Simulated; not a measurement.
# Charge state −1 of V_Cs in CsGeCl3 (R3m), part 2 of 2

Wanted: the geometry of V_Cs at charge −1 in CsGeCl3 (R3m), and the states that it brings. We take a cell of 40 host atoms with 1 Cs taken out.

Plane-wave PAW DFT, PBEsol; relaxation and single points of a defect supercell at fixed charge in a uniform background.

So far: The starting structure; Geometry, PBEsol.

### 3. Single point

Level of this step: plane-wave PAW DFT, PBEsol; single point of a charged defect supercell on the structure relaxed with PBEsol.

This run also reports how far each state near the gap is spread.

qm1.point/input.yaml

```yaml
crystal:
  checkpoint: "../qm1.relax.run"
  host: checkpoint
total_charge: -1
basis:
  ecutwfc: 420
  xc_grid: 2
hamiltonian:
  xc: pbesol
kpoints:
  mp_grid: { grid: [1, 1, 1], shift: [0.25, 0.25, 0.25] }
scf:
  occupations: { method: fixed }
  max_iter: 60
output:
  forces: true
  eigenvalues: true
  charged_corrections:
    epsilon: [5.05, 5.05, 4.92]
    static_epsilon: [20.45, 20.45, 16.14]
    defect_position: [0.499202, 0.499202, 0.499202]
  eigenstates: { localisation: true }
  populations: true
  band_densities: [{ bands: [v1, v1] }, { bands: [c1, c1] }]
  write_density: true
  write_potential: true
  volumetric_format: npy
  elf: true
checkpoint:
  read: "../qm1.relax.run"
  write: "../qm1.point.run"
  compress: false
  write_wavefunctions: false
  write_every: 100000
```

On the command line:

```console
$ dft run input.yaml --threads 4 --pin off --max-ram 6594MiB --backend cpu --events-out ev --progress --plain --runs-dir out
```

Numbers of over 12 decimals in the logs are rounded to 6 here.

What it wrote:

```text
[...]
crystal.checkpoint: the structure is that of <dir>, a `relax` run, at its step 4: its result, under pbesol at a charge of -1 e; 39 atoms read, 0 with a starting moment; crystal.structure_sha256 for this input is
[...]
Crystal: 39 atoms, lattice volume = 1181.649 Å³
Basis set: ecut = 420 eV, 23073 PW (Γ), exchange–correlation on 144×144×144 points (8 copies of the dense FFT grid, shifted against one another)
Bands: 211, of which v1, the nominal top of the filled ones, is band 172 counted from 1 (171 counted from 0)
Symmetry: 1 space group operations
[...]
k-points: 1
[...]
Stability of the state it starts from, as read at its close in the unpolarized treatment: not read negative (Ritz values of 1 − χ₀K, real part plus size of imaginary part, from 1.1 to 2.0, by its mixing steps under no symmetry)
[...]
SCF iter   1: F=—  HF=-98634.789129 eV  |F-HF|=—  |Δ(HF+E_count)|=         —  Δρ=1.60e-6  dr2=3.10e-8  ethr=3.80e-11  ⟨swp⟩=3.0  Hψ=525  notcnv=0
[...]
SCF iter   2: F=-98634.789129 eV  HF=-98634.789129 eV  |F-HF|=8.25e-9  |Δ(HF+E_count)|=   7.03e-9  Δρ=6.78e-7  dr2=9.55e-9  ethr=9.00e-12  ⟨swp⟩=7.0  Hψ=1176  notcnv=0
SCF 1 converged in 2 iterations: F = -98634.789129 eV  dr2 = 9.55e-9
[...]
WARN: The input density's exchange-correlation potential varies sharply where the density is thin. Do not read a vacuum level from v_tot or v_xc, or from such a field of the output density. [...]
SCF converged after 2 iterations
Free energy (F): -98634.789129 eV
[...]
Internal energy: -98634.789129 eV  (E = F + TS)
E sigma→0 (E₀):  -98634.789129 eV
Fermi energy:    3.519450 eV
[...]
--- Forces (eV/Å), atoms counted from 1 ---
  atom   1  Ge     0.00095891    -0.00021551    -0.00393544
  atom   2  Cl    -0.00066834    -0.00042189    -0.00061124
  atom   3  Cl     0.00039184     0.00013535    -0.00047322
  atom   4  Cl    -0.00056108    -0.00069201    -0.00012058
  [... 3 atoms left out ...]
  atom   8  Cl     0.00065448    -0.00098876    -0.00029537
  atom   9  Cl     0.00035321     0.00097558    -0.00137575
  [... 2 atoms left out ...]
  atom  12  Cl    -0.00034601     0.00023250     0.00000697
  [... 1 atom left out ...]
  atom  14  Cl    -0.00023018    -0.00025908    -0.00079380
  [... 4 atoms left out ...]
  atom  19  Cl    -0.00119115    -0.00046817    -0.00135133
  [... 2 atoms left out ...]
  atom  22  Cl    -0.00016888     0.00137124    -0.00097702
  atom  23  Cl     0.00096396    -0.00027463    -0.00058425
  [... 16 atoms left out ...]
  max |Σ_I F_I| component: 1.21e-5 eV/Å
[...]
F Makov-Payne    = n/a  (the rows are of the electrons' constant alone; dft place-levels tells what screens the charge)
[...]
--- Band table (eV) ---
[...]
--- Löwdin populations: 39 sites ---
  site symbol       q [e]
     0     Ge     13.5629
     1     Cl      7.3597
     2     Cl      7.3599
     3     Cl      7.3600
  [... 3 atoms left out ...]
     7     Cl      7.3534
     8     Cl      7.3538
  [... 2 atoms left out ...]
    11     Cl      7.3532
  [... 1 atom left out ...]
    13     Cl      7.3534
  [... 4 atoms left out ...]
    18     Cl      7.3492
  [... 2 atoms left out ...]
    21     Cl      7.3534
    22     Cl      7.3534
  [... 16 atoms left out ...]
  spilling = 0.003723 (of n_electrons = 344.000000)
--- Band densities, each state counted as filled ---
  window                                       electrons  max residual (eV)  cut levels
  bands: [v1, v1]                               2.000000             2.3e-9           0
  bands: [c1, c1]                               2.000000             1.4e-4           1
```

Wall time 10 s (4 threads of Arm Neoverse V2, shared host); peak memory 1.6 GiB.

From eigenstates.tsv, first k-point; energies on the run's zero. The participation number counts the atoms that a state is spread over, of 39; bands count from 0.

| spin | band | energy (eV) | occupation | participation | largest share on | share |
| --- | --- | --- | --- | --- | --- | --- |
| both | 166 | 2.346 | 2.00 | 27.8 | Ge31 | 0.06 |
| both | 167 | 2.401 | 2.00 | 23.7 | Ge36 | 0.10 |
| both | 168 | 2.987 | 2.00 | 24.1 | Ge6 | 0.07 |
| both | 169 | 2.988 | 2.00 | 24.1 | Ge21 | 0.08 |
| both | 170 | 3.028 | 2.00 | 17.8 | Ge36 | 0.12 |
| both | 171 | 3.519 | 2.00 | 24.7 | Ge1 | 0.08 |
| both | 172 | 6.376 | 0.00 | 20.1 | Ge36 | 0.09 |
| both | 173 | 6.377 | 0.00 | 20.1 | Ge36 | 0.09 |
| both | 174 | 6.723 | 0.00 | 14.5 | Ge26 | 0.10 |
| both | 175 | 6.729 | 0.00 | 23.4 | Ge36 | 0.08 |
| both | 176 | 6.747 | 0.00 | 15.7 | Ge36 | 0.12 |

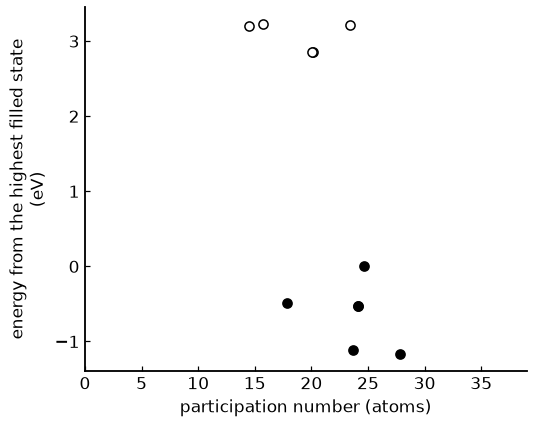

States next to the filling edge at the first k-point: energy against spread. Filled marks are occupied, open marks empty.

Under PBEsol at one point at (¼, ¼, ¼), the highest filled state is spread over 25 of 39 atoms, and the lowest empty one, 2.86 eV above it, is spread over 20 of 39 atoms.

Valence electrons by atom (Löwdin), nearest atoms first, with the excess over far atoms of the same element, which can also hold differences between inequivalent host sites (the log counts sites from 0):

| atom | distance from the centre (Å) | electrons | excess |
| --- | --- | --- | --- |
| Cl8 | 3.82 | 7.353 | -0.019 |
| Cl9 | 3.82 | 7.354 | -0.018 |
| Cl12 | 3.83 | 7.353 | -0.019 |
| Cl2 | 3.83 | 7.360 | -0.013 |
| Cl22 | 3.83 | 7.353 | -0.019 |
| Cl23 | 3.84 | 7.353 | -0.019 |
| Cl14 | 3.84 | 7.353 | -0.019 |
| Cl3 | 3.84 | 7.360 | -0.012 |

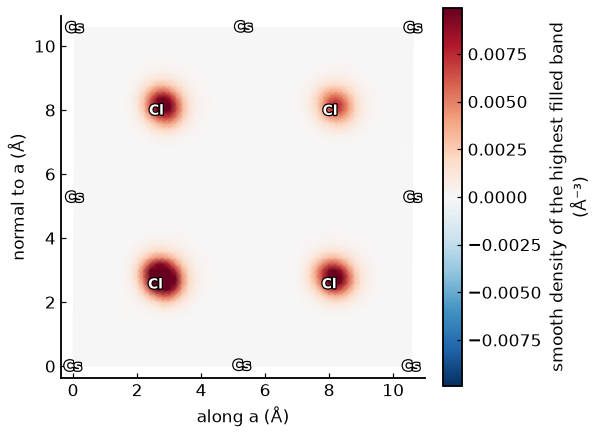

Smooth density of the highest filled band in the ac plane at fractional y = 0.498, through the centre, with atoms of Cl and Cs within 0.45 Å of it.

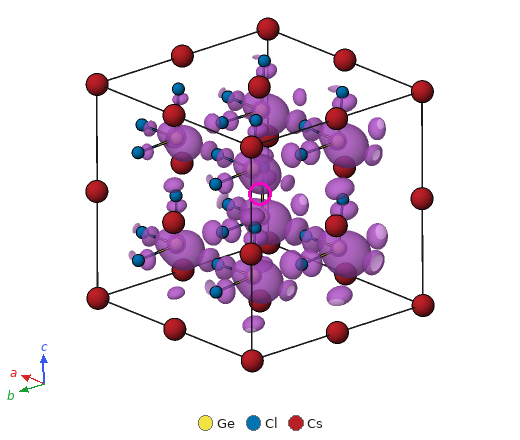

Surfaces of smooth density of the highest filled band = ±0.0098 Å⁻³, which hold about 50 % of the integral of its size. The two colours are the two signs. A ring marks the centre wherever it is empty.

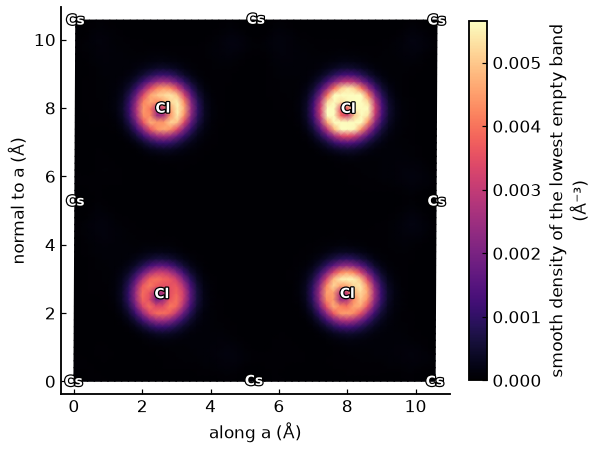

Smooth density of the lowest empty band in the ac plane at fractional y = 0.498, through the centre, with atoms of Cl and Cs within 0.45 Å of it.

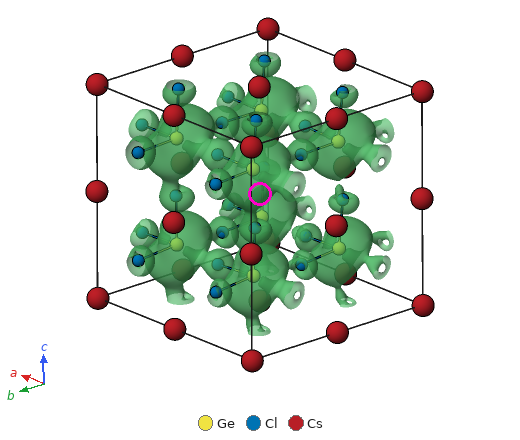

Surface of smooth density of the lowest empty band = 0.0037 Å⁻³, which holds about 70 % of the integral of its size. A ring marks the centre wherever it is empty.

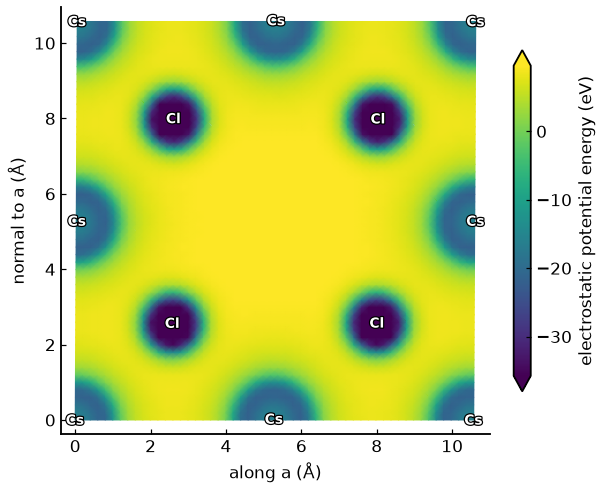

Electrostatic potential energy in the ac plane at fractional y = 0.498, through the centre, with atoms of Cl and Cs within 0.45 Å of it. With pseudopotentials it is smooth inside the atoms' cores, unlike the true potential.

### 4. A twin run

The first relaxation is repeated from another random start, with a change in its input.

qm1.try1/input.yaml

```yaml
crystal:
  lattice:
    - [3.72831768, 2.15254522, 3.06748203]
    - [-3.72831768, 2.15254522, 3.06748203]
    - [0.0, -4.30509043, 3.06748203]
  atoms:
    - { symbol: Cs, position: [0.99539205, 0.99539205, 0.99539205] }
    - { symbol: Ge, position: [0.50771041, 0.50771041, 0.50771041] }
    - { symbol: Cl, position: [0.4930849, 0.4930849, 0.96672776] }
    - { symbol: Cl, position: [0.4930849, 0.96672776, 0.4930849] }
    - { symbol: Cl, position: [0.96672776, 0.4930849, 0.4930849] }
  supercell: [2, 2, 2]
  defects: [{ vacancy: 0 }]
total_charge: -1
basis:
  ecutwfc: 420
  xc_grid: 2
hamiltonian:
  xc: pbesol
kpoints:
  mp_grid: { grid: [1, 1, 1], shift: [0.25, 0.25, 0.25] }
scf:
  occupations: { method: fixed }
  max_iter: 60
output:
  forces: true
  charged_corrections:
    epsilon: [5.05, 5.05, 4.92]
    static_epsilon: [20.45, 20.45, 16.14]
    defect_position: [0.499202, 0.499202, 0.499202]
relax:
  f_tol: 0.1
  max_steps: 40
  random_displacement: { amplitude: 0.05, seed: 3221 }
```

What it wrote:

```text
[...]
Crystal: 39 atoms, lattice volume = 1181.649 Å³
Basis set: ecut = 420 eV, 23073 PW (Γ), exchange–correlation on 144×144×144 points (8 copies of the dense FFT grid, shifted against one another)
Bands: 211, of which v1, the nominal top of the filled ones, is band 172 counted from 1 (171 counted from 0)
Symmetry: 1 space group operations
k-points: 1
[...]
SCF iter   1: F=—  HF=-98634.775368 eV  |F-HF|=—  |Δ(HF+E_count)|=         —  Δρ=6.49e-3  dr2=4.94e-1  ethr=1.77e-3  ⟨swp⟩=5.0  Hψ=724  notcnv=0  defer=37
[...]
SCF iter   7: F=-98634.537826 eV  HF=-98634.537829 eV  |F-HF|=3.38e-6  |Δ(HF+E_count)|=   1.83e-5  Δρ=7.86e-6  dr2=1.80e-6  ethr=2.95e-9  ⟨swp⟩=3.0  Hψ=459  notcnv=0
SCF 1 converged in 7 iterations: F = -98634.537826 eV  dr2 = 1.80e-6
[...]
relax step   1: F+E_penalty+E_count = -98634.53782560 eV  Δ(F+E_penalty+E_count) = +0.000e0 eV  max|allowed force component| = 6.388e-1 eV/Å  Δτ_max = 0.0000 Å  (7 SCF iters, dr2 threshold 1.00e-4 eV, accepted)
[...]
relax step   2: F+E_penalty+E_count = -98634.74710004 eV  Δ(F+E_penalty+E_count) = -2.093e-1 eV  max|allowed force component| = 1.336e-1 eV/Å  Δτ_max = 0.1182 Å  (6 SCF iters, dr2 threshold 2.55e-5 eV, accepted)
[...]
relax step   3: F+E_penalty+E_count = -98634.78826841 eV  Δ(F+E_penalty+E_count) = -4.117e-2 eV  max|allowed force component| = 2.959e-2 eV/Å  Δτ_max = 0.0731 Å  (8 SCF iters, accepted)
NSCF: frozen V_eff on 1 k-points
[...]
SCF converged after 8 iterations
Free energy (F): -98634.788268 eV
[...]
--- Relaxed structure (3 steps of the walk, 3 accepted, 0 SCFs on fresh bases) ---
  F+E_penalty+E_count = -98634.78826841 eV   max|allowed force component| = 2.959e-2 eV/Å
  atoms:
    - { symbol: Ge, position: [0.254307, 0.253920, 0.254589] }
    - { symbol: Cl, position: [0.241552, 0.241113, 0.483130] }
    - { symbol: Cl, position: [0.242168, 0.482394, 0.242360] }
    - { symbol: Cl, position: [0.482792, 0.240744, 0.241694] }
    - { symbol: Cs, position: [0.497326, 0.497478, 1.000961] }
    - { symbol: Ge, position: [0.254964, 0.254819, 0.753715] }
    - { symbol: Cl, position: [0.242016, 0.242242, 0.983973] }
    - { symbol: Cl, position: [0.241743, 0.482857, 0.755025] }
    - { symbol: Cl, position: [0.482881, 0.242068, 0.755414] }
    - { symbol: Cs, position: [0.497116, 1.000583, 0.497620] }
    - { symbol: Ge, position: [0.254895, 0.753289, 0.255462] }
    - { symbol: Cl, position: [0.242633, 0.755183, 0.483344] }
    - { symbol: Cl, position: [0.241624, 0.983387, 0.242100] }
[...]
- { symbol: Cs, position: [0.493932, 0.997733, 0.998279] }
    - { symbol: Ge, position: [0.255467, 0.752556, 0.753069] }
[...]
- { symbol: Cs, position: [0.999824, 0.496977, 0.498333] }
    - { symbol: Ge, position: [0.753372, 0.254965, 0.255314] }
[...]
- { symbol: Cs, position: [0.998951, 0.494309, 0.999029] }
    - { symbol: Ge, position: [0.752868, 0.255143, 0.753386] }
[...]
- { symbol: Cs, position: [0.997784, 0.998279, 0.494552] }
    - { symbol: Ge, position: [0.752542, 0.752772, 0.256332] }
[...]
- { symbol: Cl, position: [0.983118, 0.746163, 0.244317] }
    - { symbol: Cs, position: [0.996000, 0.996098, 0.997147] }
    - { symbol: Ge, position: [0.752227, 0.752203, 0.753004] }
    - { symbol: Cl, position: [0.746512, 0.746820, 0.983498] }
    - { symbol: Cl, position: [0.745790, 0.982653, 0.746200] }
    - { symbol: Cl, position: [0.982851, 0.746519, 0.746889] }
[key lines of the parts left out:]
Fermi energy:    3.522104 eV
```

Wall time 28 s (4 threads); peak memory 1.6 GiB.

What was changed: loose forces. The energy moves by 0.9 meV alone, so this change doesn't matter here.

From the caveats of place-levels on the PBEsol run of this state at one point at (¼, ¼, ¼), each cut to its opening words:

- charge −1: how wide its charge is, is not read beside other atoms or cores, and a band state would take no correction

### 5. Outcome

```yaml
charge: −1
total_moment: none, the run has no spin polarisation
energy_gained_in_the_first_finished_relaxation_of_this_state_as_set_up: 0.24 eV, from the randomly displaced start
largest_displacement_from_the_ideal_sites: 0.13 Å
atoms_nearest_to_the_centre: Cl 3.82, Cl 3.82, Cl 3.83, Cl 3.83, Cl 3.83, Cl 3.84, Cl 3.84, Cl 3.84, Cl 3.85, Cl 3.85, Cl 3.86, Cl 3.86 Å
correction_by_place_levels_image_charge_and_alignment_pbesol: 0.54 eV
highest_filled_state_at_the_first_k_point: spread over 25 of 39 atoms
lowest_empty_state_at_the_first_k_point: 2.86 eV above it, spread over 20 of 39 atoms
```

**Reading.** At charge −1 the cell relaxes by 0.24 eV from its start (a figure that depends in part on that start) in its first finished relaxation; after the last one (PBEsol) atoms stand up to 0.13 Å from the ideal sites; at the first k-point the highest filled state is spread over 25 of 39 atoms and the lowest empty one lies 2.86 eV above it. place-levels (PBEsol) holds charge −1 at 0 μB, and puts (0/−1) at -0.02 eV (with band filling) (no change of the lowest state) above the valence top, with a gap of 1.20 eV. The energy fell by 0.239 eV from the randomly displaced start; against the sites as typed, Cl28 ends farthest off, by 0.13 Å, once the mean shift is taken out. Keep in mind: one k-point off the zone centre stands for the whole zone; PBEsol makes the gap too small and tends to spread out bound carriers; spin–orbit coupling, which can matter with heavy atoms, is left out.

[Logs are printed without paths, hosts, clocks, repeated set-up lines and the standing remarks that a program may print on its own settings, such as how far it seeks lower states.]

[Hosts, paths, dates, database ids (printed as entryN), source tags and the programs' standing remarks are cut or masked in the printed files.]

[A defect's name tells the site on which it was built; relaxed atoms can leave that site.]

[For some hosts the program warned that the k-mesh of the response run may be too coarse for force constants and the static dielectric constant; such warnings are not shown here.]
